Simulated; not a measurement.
# C3H6GeS: a spread of methods and bases, part 2 of 2

Gaussian basis; the settings change from run to run.

## 7. revPBE0/6-31G

Set apart from the defaults: charge -1, multiplicity 2, a grid of angular degree 47, finite nuclei, D4 dispersion.

in.yaml reads:

```yaml
crystal:
  periodic: [false, false, false]
  atoms:
    - {symbol: Ge, position_ang: [-1.756375, 0.347068, 0.215226]}
    - {symbol: C, position_ang: [-0.081194, -0.137090, 1.050807]}
    - {symbol: C, position_ang: [1.024378, -0.275223, 0.341902]}
    - {symbol: C, position_ang: [1.617379, -0.213583, -0.981331]}
    - {symbol: S, position_ang: [2.711084, -0.654282, 0.422703]}
    - {symbol: H, position_ang: [-2.303521, 1.652166, 0.820646]}
    - {symbol: H, position_ang: [-1.516908, 0.540380, -1.290885]}
    - {symbol: H, position_ang: [-2.807583, -0.756870, 0.429487]}
    - {symbol: H, position_ang: [-0.041697, -0.301125, 2.123037]}
    - {symbol: H, position_ang: [1.416536, -1.017123, -1.683627]}
    - {symbol: H, position_ang: [1.803301, 0.758783, -1.427566]}
basis:
  gaussian: {orbitals: 6-31G, final_grid: {core_spheres: 20, valence_spheres: 16, degree: 47}, nuclear_model: gaussian}
total_charge: -1
magnetization: {spin_polarized: true, initial_magnetization: 1}
hamiltonian: {xc: {name: revPBE0}, dispersion: d4}
```

Started as:

```bash
$ dft run in.yaml --threads 4 --pin off --events-out ev --progress --plain --max-ram 10444MiB
```

The program printed:

```text
Functional definition: revPBE0
  name "revPBE0"
  cite "Zhang & Yang, Phys. Rev. Lett. 80, 890 (1998) doi:10.1103/PhysRevLett.80.890"
  cite "Adamo & Barone, J. Chem. Phys. 110, 6158 (1999) doi:10.1063/1.478522"
  cite "Perdew, Burke & Ernzerhof, Phys. Rev. Lett. 77, 3865 (1996) doi:10.1103/PhysRevLett.77.3865"
  parameter a = 0.25
  parameter kappa = 1.245
  parameter beta = 0.06672455060314922
  exchange = (1 - a)*pbe_x(kappa = kappa, mu = beta*pi^2/3) + a*exact_x
  correlation = pbe_c(beta = beta)
963 factors; integrals over basis functions are off by at most 4.3e-4 eV
mean field evaluation 1: about -70537.0897 eV, gradient 2.3e1 eV
mean field evaluation 2: about -70532.3704 eV, gradient 3.5e1 eV
mean field evaluation 4: about -70539.6122 eV, gradient 1.8e0 eV
mean field evaluation 8: about -70539.7555 eV, gradient 2.6e-1 eV
mean field evaluation 16: about -70539.7561 eV, gradient 1.2e-2 eV
mean field evaluation 32: about -70539.7565 eV, gradient 6.6e-4 eV
mean field evaluation 64: about -70539.7537 eV, gradient 2.7e-2 eV
mean field -70539.75647432 eV, -2592.2882368671 hartree, gradient 3.0e-6 eV, S^2 0.753268; 5 other end points of the search recorded, 0 dependent functions left out
reference -70539.75651944 eV, -2592.2882385253 hartree; 37, 36 occupied and 44, 45 virtual orbitals, 963 factors
Total energy: -70540.47954776 eV, -2592.3148093259 hartree
```

It took 9 s on 4 threads of Intel Xeon Platinum 8488C, shared host.

⟨S²⟩ 0.753.

## 8. RPBE/def2-mTZVP

This run has atoms shaken by 0.03 Å, a grid of angular degree 47, D3(BJ) dispersion.

in.yaml reads:

```yaml
crystal:
  periodic: [false, false, false]
  atoms:
    - {symbol: Ge, position_ang: [-1.792970, 0.351733, 0.230176]}
    - {symbol: C, position_ang: [-0.141694, -0.109198, 1.080240]}
    - {symbol: C, position_ang: [1.033008, -0.310210, 0.378009]}
    - {symbol: C, position_ang: [1.582687, -0.165902, -0.984712]}
    - {symbol: S, position_ang: [2.733714, -0.653352, 0.391431]}
    - {symbol: H, position_ang: [-2.321906, 1.678988, 0.817340]}
    - {symbol: H, position_ang: [-1.476161, 0.576892, -1.265102]}
    - {symbol: H, position_ang: [-2.796714, -0.755374, 0.486048]}
    - {symbol: H, position_ang: [-0.031833, -0.276501, 2.130769]}
    - {symbol: H, position_ang: [1.413358, -1.066641, -1.710082]}
    - {symbol: H, position_ang: [1.776080, 0.755350, -1.402247]}
basis:
  gaussian: {orbitals: def2-mTZVP, final_grid: {core_spheres: 20, valence_spheres: 16, degree: 47}}
hamiltonian: {xc: {name: RPBE}, dispersion: d3bj}
```

Same command.

The program printed:

```text
Functional definition: RPBE
  name "RPBE"
  cite "Hammer, Hansen & Nørskov, Phys. Rev. B 59, 7413 (1999) doi:10.1103/PhysRevB.59.7413"
  cite "Perdew, Burke & Ernzerhof, Phys. Rev. Lett. 77, 3865 (1996) doi:10.1103/PhysRevLett.77.3865"
  parameter kappa = 0.804
  parameter beta = 0.06672455060314922
  exchange = rpbe_x(kappa = kappa, mu = beta*pi^2/3)
  correlation = pbe_c(beta = beta)
1385 factors; their error is unknown
mean field evaluation 1: about -70538.1568 eV, gradient 9.1e1 eV
mean field evaluation 2: about -70404.8716 eV, gradient 2.1e2 eV
mean field evaluation 4: about -70555.7988 eV, gradient 3.2e1 eV
mean field evaluation 8: about -70558.0560 eV, gradient 4.0e-1 eV
mean field evaluation 16: about -70558.0041 eV, gradient 4.2e-4 eV
mean field -70558.00411132 eV, -2592.9588251579 hartree, gradient 5.5e-5 eV, S^2 0.000000; 0 other end points of the search recorded, 0 dependent functions left out
reference -70558.00415509 eV, -2592.9588267668 hartree; 36, 36 occupied and 97, 97 virtual orbitals, 1385 factors
Total energy: -70559.54236550 eV, -2593.0153549566 hartree
```

It took 1.2 s on 4 threads of Intel Xeon Platinum 8488C, shared host.

## 9. BLYP/STO-3G

This run has unrestricted orbitals, atoms shaken by 0.15 Å, high accuracy.

in.yaml reads:

```yaml
crystal:
  periodic: [false, false, false]
  atoms:
    - {symbol: Ge, position_ang: [-1.692399, 0.368507, 0.105353]}
    - {symbol: C, position_ang: [-0.230640, -0.089728, 0.978133]}
    - {symbol: C, position_ang: [0.826203, -0.333511, 0.596249]}
    - {symbol: C, position_ang: [1.734615, -0.026171, -1.064664]}
    - {symbol: S, position_ang: [2.860950, -0.842148, 0.413233]}
    - {symbol: H, position_ang: [-2.278042, 1.419911, 0.879284]}
    - {symbol: H, position_ang: [-1.512051, 0.917402, -1.075495]}
    - {symbol: H, position_ang: [-2.903719, -0.544380, 0.584198]}
    - {symbol: H, position_ang: [0.129438, -0.547319, 2.183335]}
    - {symbol: H, position_ang: [1.545011, -1.151687, -1.810962]}
    - {symbol: H, position_ang: [1.761279, 0.682938, -1.589053]}
basis:
  gaussian: {orbitals: STO-3G}
magnetization: {spin_polarized: true, initial_magnetization: 0}
hamiltonian: {xc: {name: BLYP}}
accuracy: high
output: {forces: true}
```

Same command.

The program printed:

```text
Functional definition: BLYP
  name "BLYP"
  cite "Becke, Phys. Rev. A 38, 3098 (1988) doi:10.1103/PhysRevA.38.3098"
  cite "Lee, Yang & Parr, Phys. Rev. B 37, 785 (1988) doi:10.1103/PhysRevB.37.785"
  parameter beta = 0.0042
  parameter a = 0.04918
  parameter b = 0.132
  parameter c = 0.2533
  parameter d = 0.349
  exchange = b88_x(beta = beta)
  correlation = lyp_c(a = a, b = b, c = c, d = d)
909 factors; integrals over basis functions are off by at most 2.3e-8 eV
mean field evaluation 1: about -68412.5846 eV, gradient 5.5e2 eV
mean field evaluation 2: about -68867.3063 eV, gradient 1.5e2 eV
mean field evaluation 4: about -68934.0263 eV, gradient 1.2e2 eV
mean field evaluation 8: about -69598.6910 eV, gradient 1.0e2 eV
mean field evaluation 16: about -69736.7688 eV, gradient 1.7e-1 eV
mean field -69736.76924788 eV, -2562.7790005796 hartree, gradient 1.5e-8 eV, S^2 0.000000; 0 other end points of the search recorded, 0 dependent functions left out
the calculation of the forces begins
reference -69736.76929962 eV, -2562.7790024809 hartree; 36, 36 occupied and 12, 12 virtual orbitals, 909 factors
Total energy: -69736.76929962 eV, -2562.7790024809 hartree
Atom 0 at    -1.692399     0.368507     0.105353 Å, force    -3.126536    -0.801457     3.895184 eV/Å
Atom 1 at    -0.230640    -0.089728     0.978133 Å, force   -15.870427     1.321372    11.086242 eV/Å
Atom 2 at     0.826203    -0.333511     0.596249 Å, force    25.669878    -3.211071   -14.405360 eV/Å
Atom 3 at     1.734615    -0.026171    -1.064664 Å, force    -2.679370   -21.030879    11.603663 eV/Å
Atom 4 at     2.860950    -0.842148     0.413233 Å, force    -4.642189     2.571002    -0.589930 eV/Å
Atom 5 at    -2.278042     1.419911     0.879284 Å, force     0.265659     0.541359    -0.041696 eV/Å
Atom 6 at    -1.512051     0.917402    -1.075495 Å, force     0.140287    -0.025098    -1.516659 eV/Å
Atom 7 at    -2.903719    -0.544380     0.584198 Å, force     1.996139     0.735163    -1.474468 eV/Å
Atom 8 at     0.129438    -0.547319     2.183335 Å, force    -3.368322     1.579718    -1.937672 eV/Å
Atom 9 at     1.545011    -1.151687    -1.810962 Å, force     0.326062     4.424602     2.341120 eV/Å
Atom 10 at     1.761279     0.682938    -1.589053 Å, force     1.288820    13.895290    -8.960426 eV/Å
Dipole moment:    -0.153653    -0.012376     0.023895 e Å
```

Run time: 2.2 s. Hardware: 4 threads of Intel Xeon Platinum 8488C, shared host.

Largest force 29.610 eV/Å, dipole 0.75 D, ⟨S²⟩ 0.000.

## 10. PBE0-DH/6-31G*

in.yaml reads:

```yaml
crystal:
  periodic: [false, false, false]
  atoms:
    - {symbol: Ge, position_ang: [-1.756375, 0.347068, 0.215226]}
    - {symbol: C, position_ang: [-0.081194, -0.137090, 1.050807]}
    - {symbol: C, position_ang: [1.024378, -0.275223, 0.341902]}
    - {symbol: C, position_ang: [1.617379, -0.213583, -0.981331]}
    - {symbol: S, position_ang: [2.711084, -0.654282, 0.422703]}
    - {symbol: H, position_ang: [-2.303521, 1.652166, 0.820646]}
    - {symbol: H, position_ang: [-1.516908, 0.540380, -1.290885]}
    - {symbol: H, position_ang: [-2.807583, -0.756870, 0.429487]}
    - {symbol: H, position_ang: [-0.041697, -0.301125, 2.123037]}
    - {symbol: H, position_ang: [1.416536, -1.017123, -1.683627]}
    - {symbol: H, position_ang: [1.803301, 0.758783, -1.427566]}
basis:
  gaussian: {orbitals: "6-31G*"}
hamiltonian: {xc: {name: PBE0-DH}}
```

The command is unchanged.

The program printed:

```text
Functional definition: PBE0-DH
  name "PBE0-DH"
  cite "Brémond & Adamo, J. Chem. Phys. 135, 024106 (2011) doi:10.1063/1.3604569"
  cite "Perdew, Burke & Ernzerhof, Phys. Rev. Lett. 77, 3865 (1996) doi:10.1103/PhysRevLett.77.3865"
  parameter a = 1/2
  parameter c = 1/8
  exchange = (1 - a)*pbe_x + a*exact_x
  correlation = (1 - c)*pbe_c + c*(mp2_os + mp2_ss)
1101 factors; integrals over basis functions are off by at most 1.0e-3 eV
mean field evaluation 1: about -70527.7443 eV, gradient 3.2e1 eV
mean field evaluation 2: about -70528.2096 eV, gradient 3.2e1 eV
mean field evaluation 4: about -70530.5907 eV, gradient 3.6e0 eV
mean field evaluation 8: about -70530.6377 eV, gradient 3.0e-1 eV
mean field evaluation 16: about -70530.6379 eV, gradient 2.2e-4 eV
mean field -70530.63791813 eV, -2591.9531361077 hartree, gradient 8.9e-6 eV, S^2 0.000000; 0 other end points of the search recorded, 0 dependent functions left out
17 core orbitals not correlated: weight in the atoms' cores, before any rotation towards them, 1.000 or more for the frozen orbitals, at most 0.000 for the correlated occupied ones
reference -70530.63793794 eV, -2591.9531368357 hartree; 19, 19 occupied and 75, 75 virtual orbitals, 1101 factors
second order -25.85757937 eV of doubles, -0.00000000 eV of singles
Total energy: -70533.87013536 eV, -2592.0719179001 hartree
```

It took 1.6 s on 4 threads of Intel Xeon Platinum 8488C, shared host.

## 11. All runs side by side

| level | charge | multiplicity | geometry | functions | energy (eV) | time |
| --- | --- | --- | --- | --- | --- | --- |
| RPA/aug-pcseg-2 | 1 | 2 | relaxed | 385 | -70496.000 | 55 s |
| B3LYP5/aug-pcseg-2 | 0 | 1 | relaxed | 385 | -70558.066 | 6.5 s |
| B3LYP5/6-31G* | 0 | 1 | relaxed | 111 | -70546.682 | 1.1 s |
| PBE0/cc-pVDZ | -1 | 2 | relaxed | 117 | -70543.955 | 6 s |
| SPW92/STO-3G | 0 | 1 | relaxed | 48 | -69590.770 | 0.4 s |
| revPBE0/6-31G | -1 | 2 | relaxed | 81 | -70540.480 | 9 s |
| RPBE/def2-mTZVP | 0 | 1 | shaken | 133 | -70559.542 | 1.2 s |
| BLYP/STO-3G | 0 | 1 | shaken | 48 | -69736.769 | 2.2 s |
| PBE0-DH/6-31G* | 0 | 1 | relaxed | 111 | -70533.870 | 1.6 s |

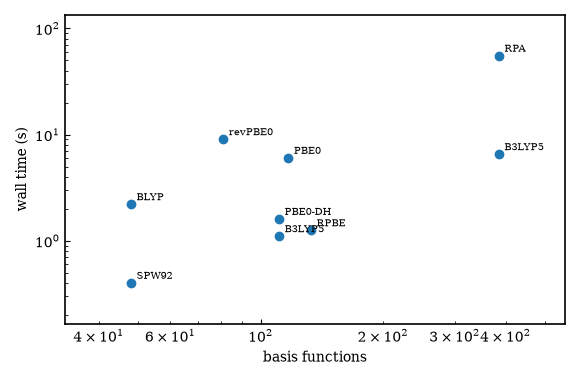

Wall time against the number of basis functions (shared host).

## 12. Outcome

This closing draws on all 2 parts.

```
                                         quantity                  value
                                             runs                      9
                                         quickest    SPW92/STO-3G, 0.4 s
                                          slowest  RPA/aug-pcseg-2, 55 s
spread of total energies, same state and geometry               967.3 eV
```

What this shows: Run time spans a factor of 138, from SPW92/STO-3G to RPA/aug-pcseg-2. The jobs differ in tasks and options as well as level. The totals spread over 967 eV; they can't be compared across methods or bases. At the PBE0-D4/def2-TZVP geometry and in the same state, runs without warnings or point charges leave forces up to 3.55 eV/Å (SPW92/STO-3G), against 29.6 eV/Å where the atoms were moved.
